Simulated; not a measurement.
# Sr2MnO4: parallel and opposed starts, part 2 of 2

Wanted: the moments of Sr2MnO4 and the energy of each order that was tried.

Plane-wave spin-polarised DFT; first run at PBEsol with U = 4 eV on Mn d; each input names its own settings.

So far, largest site moment (μB): step 2 (run 1 (ferro +)) 2.66; step 3 (run 2 (antiferro q=(0,0,1/2) +−)) 2.62.

In doubt: couplings from runs with rigid moments are approximate, which bears on exchange couplings and what follows from them.

## (4) Order 3, typed as antiferro q=(0,1/2,0) +−

Level of this step: PBEsol with U = 4 eV on Mn d; plane-wave spin-polarised DFT, collinear, default PAW files, self-consistent single point.

The density is converged from the given moments; the state reached depends on that start.

To compare like with like, the orbital state of the lowest run so far is carried over.

The cell is doubled to 14 atoms to hold this order.

This run holds the same structure in another cell (b 6.798 → 13.595 Å, c 13.595 → 6.798 Å).

The input, input.yaml:

```yaml
crystal:
  lattice:
    - [-1.8935, 1.8935, 6.248]
    - [3.787, -3.787, 12.496]
    - [1.8935, 1.8935, -6.248]
  atoms:
    - { symbol: Sr, position: [0.356, 0.178, 0.0] }
    - { symbol: Sr, position: [0.356, 0.678, 0.0] }
    - { symbol: Sr, position: [0.644, 0.322, 0.0] }
    - { symbol: Sr, position: [0.644, 0.822, 0.0] }
    - { symbol: Mn, position: [0.0, 0.0, 0.0], spin: 4.5 }
    - { symbol: Mn, position: [0.0, 0.5, 0.0], spin: -4.5 }
    - { symbol: O, position: [0.5, 0.0, 0.5] }
    - { symbol: O, position: [0.5, 0.5, 0.5] }
    - { symbol: O, position: [0.0, 0.25, 0.5] }
    - { symbol: O, position: [0.0, 0.75, 0.5] }
    - { symbol: O, position: [0.157, 0.0785, 0.0] }
    - { symbol: O, position: [0.157, 0.5785, 0.0] }
    - { symbol: O, position: [0.843, 0.4215, 0.0] }
    - { symbol: O, position: [0.843, 0.9215, 0.0] }
magnetization:
  spin_polarized: true
kpoints:
  mp_grid: { grid: [12, 6, 12] }
hamiltonian:
  xc: pbesol
  hubbard:
    occupation_matrices:
      a2_more:
        matrix:
          - [0.5893, 0.0, 0.0, 0.0, 0.0002]
          - [0.0, 0.995, 0.0, 0.0, 0.0]
          - [0.0, 0.0, 0.995, 0.0, 0.0]
          - [0.0, 0.0, 0.0, 0.505, 0.0]
          - [0.0002, 0.0, 0.0, 0.0, 0.994]
      a2_less:
        matrix:
          - [0.3452, 0.0, 0.0, 0.0, 0.0002]
          - [0.0, 0.1561, 0.0, 0.0, 0.0]
          - [0.0, 0.0, 0.1561, 0.0, 0.0]
          - [0.0, 0.0, 0.0, 0.3112, 0.0]
          - [0.0002, 0.0, 0.0, 0.0, 0.1636]
    sites:
      - { site: 4, l: d, u_eff: 4.0, starting_ns: [{ spin: up, occupation_matrix: a2_more }, { spin: down, occupation_matrix: a2_less }] }
      - { site: 5, l: d, u_eff: 4.0, starting_ns: [{ spin: up, occupation_matrix: a2_less }, { spin: down, occupation_matrix: a2_more }] }
    projectors: ortho-atomic
scf:
  occupations: { method: fermi_dirac, width: 0.02 }
  lower_state_search: "off"
checkpoint:
  write: ground.run
  compress: false
  write_wavefunctions: false
  write_every: 100000
```

The run is started by

```sh
$ dft run input.yaml --threads 4 --pin off --max-ram 8192MiB --backend cpu --events-out ev --progress --plain --runs-dir out
```

Numbers of over 12 decimals in the logs are rounded to 6 here.

The program printed:

```text
[...]
Free energy (F): -26202.597512 eV
[...]
Internal energy: -26202.597428 eV  (E = F + TS)
E sigma→0 (E₀):  -26202.597470 eV
Entropy (-TS):   -0.000084 eV (-0.006 meV/atom)
Fermi energy:    9.469804 eV
[...]
--- Specified on-site occupations, and those of the state reported ---
  electrons in the specified blocks: 10.4210 specified, 10.4157 found
[...]
Occupation matrices written to <dir>
[key lines of the parts left out:]
SCF converged after 18 iterations
Magnetization: 0.0000 μB (59.0000 up, 59.0000 down)
```

Run time: 3.8 min. Hardware: 4 threads of Arm Neoverse V1, shared host; peak memory 6.5 GiB; 15 min of CPU time.

Site moment by atom:

```
atom  site moment (μB)
 Sr1              0.00
 Sr2              0.00
 Sr3              0.00
 Sr4              0.00
 Mn5              2.62
 Mn6             -2.62
  O7              0.00
  O8              0.00
  O9              0.00
 O10              0.00
 O11             -0.04
 O12              0.04
 O13              0.04
 O14             -0.04
```

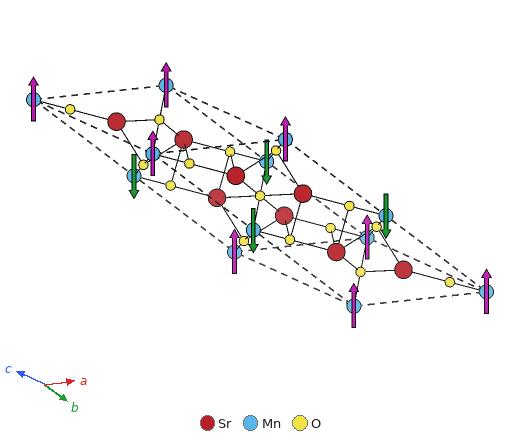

Site moment as arrows, the longest 2.62 μB. Up and down stand for the sign. Arrows give size and sign along the axis of quantisation, drawn up and down the page. The two directions have two colours. Some periodic images of atoms are drawn too.

The run ends antiferromagnetic, with moments up to 2.62 μB, 5.01 meV an atom below the first run in free energy.

## (5) Start 4: ferro +

The density is converged from the given moments; the state reached depends on that start.

An open shell under U can end in several orbital states, so this order is run again from the occupation matrices of the lowest run so far.

The input, input.yaml:

```yaml
crystal:
  lattice:
    - [-1.8935, 1.8935, 6.248]
    - [1.8935, -1.8935, 6.248]
    - [1.8935, 1.8935, -6.248]
  atoms:
    - { symbol: Sr, position: [0.356, 0.356, 0.0] }
    - { symbol: Sr, position: [0.644, 0.644, 0.0] }
    - { symbol: Mn, position: [0.0, 0.0, 0.0], spin: 4.5 }
    - { symbol: O, position: [0.5, 0.0, 0.5] }
    - { symbol: O, position: [0.0, 0.5, 0.5] }
    - { symbol: O, position: [0.157, 0.157, 0.0] }
    - { symbol: O, position: [0.843, 0.843, 0.0] }
magnetization:
  spin_polarized: true
kpoints:
  mp_grid: { grid: [12, 12, 12] }
hamiltonian:
  xc: pbesol
  hubbard:
    occupation_matrices:
      a2_more:
        matrix:
          - [0.5893, 0.0, 0.0, 0.0, 0.0002]
          - [0.0, 0.995, 0.0, 0.0, 0.0]
          - [0.0, 0.0, 0.995, 0.0, 0.0]
          - [0.0, 0.0, 0.0, 0.505, 0.0]
          - [0.0002, 0.0, 0.0, 0.0, 0.994]
      a2_less:
        matrix:
          - [0.3452, 0.0, 0.0, 0.0, 0.0002]
          - [0.0, 0.1561, 0.0, 0.0, 0.0]
          - [0.0, 0.0, 0.1561, 0.0, 0.0]
          - [0.0, 0.0, 0.0, 0.3112, 0.0]
          - [0.0002, 0.0, 0.0, 0.0, 0.1636]
    sites:
      - { site: 2, l: d, u_eff: 4.0, starting_ns: [{ spin: up, occupation_matrix: a2_more }, { spin: down, occupation_matrix: a2_less }] }
    projectors: ortho-atomic
scf:
  occupations: { method: fermi_dirac, width: 0.02 }
  lower_state_search: "off"
checkpoint:
  write: ground.run
  compress: false
  write_wavefunctions: false
  write_every: 100000
```

The program printed:

```text
[...]
Crystal: 7 atoms, lattice volume = 89.605 Å³
Basis set: ecut = 420 eV, 1761 PW (Γ), FFT grids on a1+a3, a2+a3, a3
Bands: 39, of which v1, the nominal top of the filled ones, is band 30 counted from 1 (29 counted from 0)
Symmetry: 8 space group operations
k-points: 280 of 1728
[...]
Starting moments: Σ|m| = 4.5 μB on 1 of 7 sites
[...]
Free energy (F): -13101.263708 eV
[...]
Internal energy: -13101.262661 eV  (E = F + TS)
E sigma→0 (E₀):  -13101.263185 eV
Entropy (-TS):   -0.001047 eV (-0.150 meV/atom)
Fermi energy:    9.376298 eV
[...]
--- Specified on-site occupations, and those of the state reported ---
  electrons in the specified blocks: 5.2105 specified, 5.2030 found
[...]
Occupation matrices written to <dir>
[key lines of the parts left out:]
SCF converged after 17 iterations
Magnetization: 3.0208 μB (31.0104 up, 27.9896 down)
```

It took 57 s on 4 threads; peak memory 1.6 GiB.

The run ends ferromagnetic, with moments up to 2.66 μB.

It ends on the same state as the earlier run of this order.

## (6) The states side by side

Lowest of the starts tried; no proof of the ground state. Ranking, by row:

```
             typed order        final state  order kept  energy over the lowest (meV an atom)  energy (meV a magnetic atom)  largest moment (μB)  net moment (μB a cell)  atoms
antiferro q=(0,0,1/2) +-  antiferromagnetic         yes                                     0                             0                2.623                       0     14
antiferro q=(0,1/2,0) +-  antiferromagnetic         yes                                 4.764                         33.35                2.623                       0     14
                 ferro +      ferromagnetic         yes                                 9.771                          68.4                2.658                   3.021      7
```

## (7) Against a Heisenberg model

Couplings from a run on the lowest state (rigid moments), the nearest shells, then any above a tenth of the largest J:

```
 pair  distance (Å)  mean J (meV)  range within the shell (meV)
Mn–Mn          3.79         -10.2                             0
Mn–Mn          5.36        -0.296                         0.010
Mn–Mn          6.80        0.0752                             0
Mn–Mn          7.57        -0.901                             0
Mn–Mn          8.47        0.0651                             0
Mn–Mn          8.65        1.2e-4                             0
Mn–Mn         10.18       -9.5e-4                             0
Mn–Mn         10.71       0.00589                             0
```

With E = −Σ J e·e over ordered pairs, summed pair by pair out to 11.50 Å, the orders cost (meV a magnetic atom):

```
             typed order  self-consistent  from the couplings
antiferro q=(0,0,1/2) +-              0.0                 0.0
antiferro q=(0,1/2,0) +-             33.4                38.8
                 ferro +             68.4                81.7
```

## (8) Summary of results

* lowest state found: antiferromagnetic (typed antiferro q=(0,0,1/2) +−)
* largest site moment in that state: 2.62 μB
* net moment a cell in that state: 0 μB
* next state: antiferromagnetic, 33.4 meV a magnetic atom higher

Of the runs that finished, the antiferromagnetic state from the start «antiferro q=(0,0,1/2) +−» lies lowest, with moments up to 2.62 μB, 33 meV a magnetic atom below the next, another antiferromagnetic state. The moments on Mn change by no more than 2 % between the orders, so they keep their size. The couplings rank the orders as the self-consistent runs do; the largest miss is 13.3 meV, on an order at 68.4 meV.

What this leaves open: Only 3 distinct end states were reached, which is no proof of the ground state: further patterns and wavevectors are not in the ranking. The cell is a database entry; whether it is the phase that this substance takes at low temperature was not checked, so the results belong to this structure alone. The program's own search for lower states was off in the run that this rests on.

[Logs and program files are shortened in this print: banners, set-up blocks, solver, clock and traceback lines can be left out without a mark of their own.]

[Logs are printed without paths, hosts, clocks, repeated set-up lines and the standing remarks that a program may print on its own settings, such as how far it seeks lower states.]

[Hosts, paths, dates, database ids (printed as entryN), source tags and the programs' standing remarks are cut or masked in the printed files.]

[Where a cell is said to come from a database of computed structures, the database is the Materials Project.]
